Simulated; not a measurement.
# The (110) face of bcc W (6-atom slab): surface electronic structure, part 3 of 3

Wanted: the bands by layer, the work function or ionisation potential, and valence spectra of the (110) face of bcc W (6-atom slab). Spin–orbit coupling is left out of the bands unless a step names it.

From the literature, measured:
- Work function, clean W(110), literature thermionic value: 5.25 eV (thermionic emission (literature); single crystal used for calibration; Literature thermionic value used here to calibrate the spectrometer). Quoted in “Viable thermionic emission from graphene-covered metals”, 2012, arxiv:1204.5260.
- Band energy, binding energy below Fermi level of the linear surface-band crossing at kx = 0.80 A^-1, ky = 0 (a figure caption prints 0.84 eV instead): 0.96 eV (spin-resolved time-of-flight momentum microscopy (ARPES); clean W(110) single-crystal surface; Paper is inconsistent: a figure caption reportedly prints 0.84 eV for this crossing; described as an anomalous surface resonance.). “Spin texture of time-reversal symmetry invariant surface states on W(110)”, 2016, pmc:4942615.
- Work function, clean W(110): 5.22 eV (Literature experimental value quoted in the paper's theory part, without source or temperature). Quoted in “Observation of hydrogen-induced Dzyaloshinskii-Moriya interaction and reversible switching of magnetic chirality”, 2021, arxiv:2103.01166.

DFT, PBE, plane-wave PAW, default files, scalar-relativistic.

So far, work function, upper face (eV): step 3 (relaxing the atoms) 4.83.

### 4. Layer-resolved bands, DOS and potential (continued)

Sums over each group's atoms; a table of it gives point samples, which can step over narrow peaks. Table of DOS of the group by E, zero at the Fermi level; 7 of 10 lines; values in states/eV:

| E (eV) | other layers: W 5d | layer 1: W 5d | layer 3: W 5d | middle: W 5d | layer 2: W 5d | other layers: W 6s | layer 1: W 6s |
| --- | --- | --- | --- | --- | --- | --- | --- |
| -10 | 0 | 0 | 0 | 0 | 0 | 0 | 0 |
| -9 | 4.1e-4 | 2.2e-4 | 1.3e-4 | 1.3e-4 | 2.0e-4 | 0.0415 | 0.00730 |
| -8 | 0.00509 | 0.00213 | 0.00359 | 0.00359 | 0.00296 | 0.133 | 0.0323 |
| -7 | 0.0304 | 0.0112 | 0.0256 | 0.0256 | 0.0192 | 0.221 | 0.0766 |
| -6 | 0.466 | 0.126 | 0.448 | 0.448 | 0.340 | 0.399 | 0.168 |
| -5 | 1.21 | 0.342 | 0.725 | 0.725 | 0.866 | 0.336 | 0.196 |
| -4 | 1.01 | 0.460 | 0.463 | 0.463 | 0.553 | 0.0970 | 0.0747 |
| -3 | 3.07 | 1.42 | 1.51 | 1.51 | 1.65 | 0.0933 | 0.0546 |
| -2 | 2.22 | 1.26 | 1.36 | 1.36 | 0.967 | 0.190 | 0.102 |
| -1 | 1.36 | 0.936 | 0.375 | 0.375 | 0.422 | 0.203 | 0.161 |
| 0 | 1.18 | 0.790 | 0.406 | 0.406 | 0.386 | 0.136 | 0.105 |

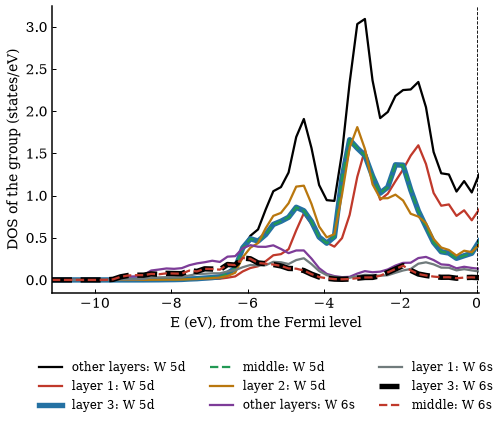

DOS of the group, plotted against E.

This run's widths, added to any smearing of the DOS itself: Gaussian 0.1 eV, Lorentzian 0.05 eV plus 0.08 an eV of depth. Intensity against binding energy, zero at the Fermi level; values in % of the maximum within 13 eV:

| binding energy (eV) | 21.2 eV | 150 eV | 400 eV | 1486.7 eV | 5950 eV |
| --- | --- | --- | --- | --- | --- |
| -1 | 1.26 | 1.35 | 1.29 | 1.28 | 1.31 |
| 0 | 21.3 | 23.0 | 21.7 | 21.2 | 21.8 |
| 1 | 48.6 | 53.0 | 49.7 | 48.5 | 49.8 |
| 2 | 87.1 | 90.2 | 88.3 | 87.7 | 89.2 |
| 3 | 99.6 | 99.6 | 99.6 | 99.6 | 99.6 |
| 4 | 45.0 | 46.6 | 45.8 | 45.6 | 46.5 |
| 5 | 45.3 | 50.0 | 47.9 | 47.3 | 50.2 |
| 6 | 20.4 | 26.1 | 23.5 | 22.6 | 26.2 |
| 7 | 4.24 | 8.16 | 6.23 | 5.58 | 7.84 |
| 8 | 1.59 | 4.04 | 2.83 | 2.42 | 3.83 |
| 9 | 0.814 | 2.00 | 1.42 | 1.22 | 1.91 |
| 10 | 0.510 | 0.811 | 0.664 | 0.614 | 0.791 |
| 11 | 0.360 | 0.488 | 0.426 | 0.405 | 0.480 |

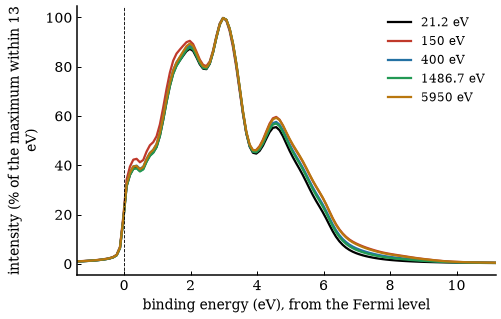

Intensity, plotted against binding energy.

Maxima picked by a test of local sharpness, so broad peaks and shoulders can be missing; peaks within 0.45 eV of a curve's cut are left out. Valence peaks, by row:

| photon energy (eV) | binding energy (eV) | height (% of the maximum within 13 eV) | main shell | its share (%) |
| --- | --- | --- | --- | --- |
| 21.2 | 4.55 | 55.62 | W 5d | 99.78 |
| 21.2 | 3 | 100 | W 5d | 99.87 |
| 21.2 | 2 | 87.33 | W 5d | 99.74 |
| 21.2 | 0.35 | 39.27 | W 5d | 99.51 |
| 150 | 4.55 | 59.71 | W 5d | 90.72 |
| 150 | 3 | 100 | W 5d | 97.86 |
| 150 | 1.95 | 90.58 | W 5d | 94.7 |
| 150 | 0.35 | 42.94 | W 5d | 92.58 |
| 400 | 4.55 | 57.69 | W 5d | 95.34 |
| 400 | 3 | 100 | W 5d | 98.95 |
| 400 | 2 | 88.61 | W 5d | 97.36 |
| 400 | 0.35 | 40.14 | W 5d | 96.2 |
| 1487 | 4.55 | 57.06 | W 5d | 96.9 |
| 1487 | 3 | 100 | W 5d | 99.28 |
| 1487 | 2 | 87.94 | W 5d | 98.18 |
| 1487 | 0.35 | 39.04 | W 5d | 97.36 |
| 5950 | 4.55 | 59.34 | W 5d | 92.15 |
| 5950 | 3 | 100 | W 5d | 98.14 |
| 5950 | 2 | 89.46 | W 5d | 95.34 |
| 5950 | 0.35 | 40.02 | W 5d | 93.4 |

The planar mean, electrostatic potential oscillates, so the rows of the table below give means over windows of 2.24 Å about each position, cut where the curve ends. Its maxima inside the range that stand out by 2 % of the span (Å: eV): 7.6: -3.30, 9.9: -2.57, 12.1: -2.82, 14.3: -2.57, 16.6: -3.30. Its minima: 6.6: -21.8, 8.7: -22.3, 11.0: -22.1, 13.1: -22.1, 15.5: -22.3, 17.6: -21.8.

From the Fermi level. Table of planar mean, electrostatic potential by z; means over each step:

| z (Å) | planar mean, electrostatic potential (eV) |
| --- | --- |
| 1.12 | 4.82 |
| 3.36 | 4.73 |
| 5.60 | -6.64 |
| 7.84 | -13.2 |
| 10.08 | -12.4 |
| 12.32 | -12.7 |
| 14.56 | -12.4 |
| 16.80 | -13.1 |
| 19.04 | -1.49 |
| 21.28 | 4.79 |
| 23.52 | 4.82 |

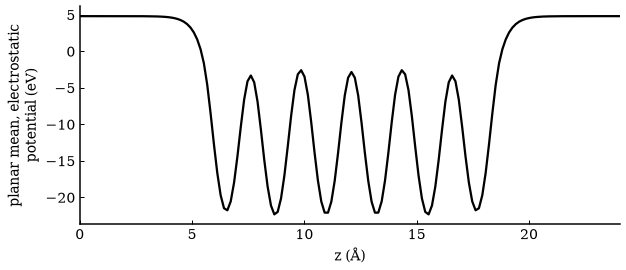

Planar mean, electrostatic potential, plotted against z.

Shapes are the site's partial DOS without matrix elements, which overweights lines from ligand s bands. The intensity, W L-beta5 by emission energy less the core level's binding energy, zero at the Fermi level; read off at these points:

| emission energy less the core level's binding energy (eV) | intensity, W L-beta5 (% of the unpolarised maximum) |
| --- | --- |
| -11.00 | 13.2 |
| -10.50 | 15.0 |
| -10.00 | 17.1 |
| -9.50 | 19.7 |
| -9.00 | 22.8 |
| -8.50 | 26.6 |
| -8.00 | 31.2 |
| -7.50 | 36.8 |
| -7.00 | 43.4 |
| -6.50 | 51.0 |
| -6.00 | 59.3 |
| -5.50 | 68.0 |
| -5.00 | 76.6 |
| -4.50 | 84.6 |
| -4.00 | 91.5 |
| -3.50 | 96.7 |
| -3.00 | 99.6 |
| -2.78 | 100.0 |
| -2.50 | 99.6 |
| -2.00 | 96.5 |
| -1.50 | 90.6 |
| -1.00 | 82.5 |
| -0.50 | 73.0 |
| 0.00 | 63.0 |
| 0.50 | 53.4 |
| 1.00 | 44.9 |

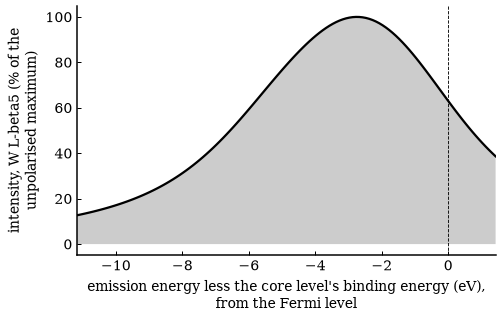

Intensity, W L-beta5 against emission energy less the core level's binding energy.

Sums over each group's atoms; left-over states aren't shared out by site. Site centres, by row:

| group | element | shell | occupied states | centre of occupied part (eV) | centre up to the window's top (eV) |
| --- | --- | --- | --- | --- | --- |
| layer 1 | W | 6s | 0.9625 | -3.959 | -3.867 |
| layer 1 | W | 5d | 4.887 | -2.446 | -2.349 |
| layer 2 | W | 6s | 0.8351 | -5.459 | -5.411 |
| layer 2 | W | 5d | 4.922 | -3.263 | -3.197 |
| layer 3 | W | 6s | 0.8498 | -5.312 | -5.274 |
| layer 3 | W | 5d | 4.93 | -3.187 | -3.116 |
| middle | W | 6s | 0.8498 | -5.312 | -5.274 |
| middle | W | 5d | 4.93 | -3.187 | -3.116 |
| other layers | W | 6s | 1.798 | -4.656 | -4.579 |
| other layers | W | 5d | 9.809 | -2.856 | -2.77 |

Recipe: projected DOS times atomic cross section and asymmetry factor (unpolarised light, 54.7° from the beam), occupied states only, Fermi edge at 300 K, a Lorentzian width of 0.05 eV growing by 0.08 eV per eV of binding energy, and a resolution of 0.1 eV. Each atom is damped by exp[−depth/(λ cos θ)], θ = 0° from the normal, λ from the universal curve. Curves are cut 10 eV under the photon energy, above any shell that the free atom's threshold puts out of reach, or at the lower edge of the window: 11.2 eV at 21.2 eV, 11.2 eV at 150 eV, 11.2 eV at 400 eV, 11.2 eV at 1486.7 eV and 11.2 eV at 5950 eV. A star in tables and legends marks shells that hold the states left over by the projection (2.3 % of the filled ones), a stand-in for orbitals that the files don't project on. Matrix elements of the solid and inelastic losses aren't modelled, nor non-dipole terms, which matter above 3 keV.

Share of each shell in the spectrum's area (%), by photon energy:

| shell | 21.2 eV | 150 eV | 400 eV | 1486.7 eV | 5950 eV |
| --- | --- | --- | --- | --- | --- |
| W 6s | 0.1 | 8.5 | 4.4 | 2.9 | 7.5 |
| W 5d | 99.7 | 90.9 | 95.3 | 96.8 | 92.0 |

Regions along c: top from 14.3 to 21.7 Å, middle from 9.8 to 14.3 Å.

States with weight above 0.08 nearest the zero at (½,0) of the zone, within the window kept, -7.6 to 0.4 eV (levels that the program groups as degenerate share a row):

| E (eV) | weight, total | weight, top | weight, middle |
| --- | --- | --- | --- |
| -5.05 | 1.00 | 0.42 | 0.16 |
| -4.62 | 1.00 | 0.41 | 0.18 |
| -4.61 | 1.00 | 0.42 | 0.17 |
| -4.05 | 1.00 | 0.33 | 0.35 |
| -3.31 | 1.00 | 0.23 | 0.54 |
| -2.64 | 1.00 | 0.32 | 0.36 |
| -2.56 | 1.00 | 0.43 | 0.13 |
| -1.30 | 1.00 | 0.32 | 0.37 |
| -1.04 | 1.00 | 0.32 | 0.36 |
| 0.31 | 1.00 | 0.26 | 0.49 |

States with weight above 0.08 nearest the zero at Γ of the zone, within the window kept, -7.6 to 0.4 eV (levels that the program groups as degenerate share a row):

| E (eV) | weight, total | weight, top | weight, middle |
| --- | --- | --- | --- |
| -1.89 | 1.00 | 0.29 | 0.42 |
| -1.60 | 1.00 | 0.19 | 0.61 |
| -1.59 | 1.00 | 0.47 | 0.05 |
| -1.37 | 1.00 | 0.32 | 0.37 |
| -1.26 | 1.00 | 0.38 | 0.24 |
| -1.26 | 1.00 | 0.48 | 0.04 |
| -1.12 | 1.00 | 0.32 | 0.36 |
| -0.98 | 1.00 | 0.23 | 0.54 |
| -0.28 | 1.00 | 0.44 | 0.12 |
| 0.04 | 1.00 | 0.45 | 0.10 |

States with weight above 0.08 nearest the zero at (0,½) of the zone, within the window kept, -7.6 to 0.4 eV (levels that the program groups as degenerate share a row):

| E (eV) | weight, total | weight, top | weight, middle |
| --- | --- | --- | --- |
| -6.09 | 2.00 | 0.45 | 1.09 |
| -5.53 | 2.00 | 0.78 | 0.43 |
| -4.71 | 2.00 | 0.73 | 0.54 |
| -3.54 | 2.00 | 0.37 | 1.27 |
| -3.24 | 2.00 | 0.82 | 0.36 |
| -2.98 | 2.00 | 0.78 | 0.43 |
| -1.74 | 2.00 | 0.65 | 0.69 |
| -0.60 | 2.00 | 0.62 | 0.76 |

States with weight above 0.08 nearest the zero at (½,½) of the zone, within the window kept, -7.6 to 0.4 eV (levels that the program groups as degenerate share a row):

| E (eV) | weight, total | weight, top | weight, middle |
| --- | --- | --- | --- |
| -6.09 | 2.00 | 0.45 | 1.09 |
| -5.53 | 2.00 | 0.78 | 0.43 |
| -4.71 | 2.00 | 0.73 | 0.54 |
| -3.54 | 2.00 | 0.37 | 1.27 |
| -3.24 | 2.00 | 0.82 | 0.36 |
| -2.98 | 2.00 | 0.78 | 0.43 |
| -1.74 | 2.00 | 0.65 | 0.69 |
| -0.60 | 2.00 | 0.62 | 0.76 |

The largest force component on a free atom is 0.014 eV/Å, so the atoms are at rest for these settings too. At the Fermi level the DOS is 3.74 states/eV a cell, and on the broadened curves W 5d holds 84 % of the total there.

### 5. What came out

```yaml
work_function: 4.82 eV
states_held_at_the_top: -1.26 eV at Γ (48 % on each face); -1.59 eV at Γ (47 % on each face)
w_5d_centre_of_the_filled_part_above_minus_10_ev_from_the_plotted_curve_layer_1: -2.46 eV
w_5d_centre_of_the_filled_part_above_minus_10_ev_from_the_plotted_curve_layer_3: -3.19 eV
w_5d_centre_of_the_filled_part_above_minus_10_ev_from_the_plotted_curve_middle: -3.19 eV
```

What this shows: The Fermi level of the (110) face of bcc W (6-atom slab) lies 4.82 eV below the vacuum. 2 levels of weight over 0.3 between −3.0 and 0.4 eV at the labelled points keep to the outer layers (over 36 % in the top region, under 6 % in the middle), as surface states do (in so thin a slab a quantum-well level with a node in the middle can look the same); of these the nearest to the zero is at -1.26 eV (Γ). At 21.2 eV the valence spectrum has its highest listed peaks within 10.8 eV at 0.3 eV (W 5d), 2.0 eV (W 5d), 3.0 eV (W 5d) and 4.5 eV (W 5d). At 1486.7 eV the valence spectrum has its highest listed peaks within 10.8 eV at 0.3 eV (W 5d), 2.0 eV (W 5d), 3.0 eV (W 5d) and 4.5 eV (W 5d). The shell named is the one with most of the intensity, cross sections included, not always the one with most states there. Against experiment, the work function is 4.82 eV here and 5.25 eV measured (quoted in “Viable thermionic emission from graphene-covered metals”, 2012, arxiv:1204.5260), 0.43 eV lower in the calculation. Papers on this face give 5.22 to 5.25 eV, so a single measurement carries that much doubt. Small or evenly spaced maxima in the DOS and spectra can be ripples of the k-mesh or the slab's few quantum-well levels. Spin–orbit coupling is left out, which matters for the heavy atoms here. The slab's own atoms span 11.1 Å, so bulk bands appear as a few quantum-well levels, and states of the two faces can mix.

Run times and hardware (PBE, W, cutoff 420 eV), all on 2 threads of Arm Neoverse V1, shared host:

| run | atoms | k-mesh | dense mesh | wall time |
| --- | --- | --- | --- | --- |
| SCF, fields at the nuclei and DOS | 1 | 18×18×18 | 24×24×24 | 5 s |
| relaxation of atoms | 6 | 18×18×1 | – | 2.1 min |
| SCF, states at listed k-points, fields at the nuclei and DOS | 6 | 24×24×1 | – | 72 s |

[Logs are printed without paths, hosts, clocks, repeated set-up lines and the standing remarks that a program may print on its own settings, such as how far it seeks lower states.]

[Hosts, paths, dates, database ids (printed as entryN), source tags and the programs' standing remarks are cut or masked in the printed files.]

[Maps of the electrostatic potential energy from the program leave out the sawtooth potential of an applied field or a dipole correction, so their vacuum need not be flat; work functions include it.]
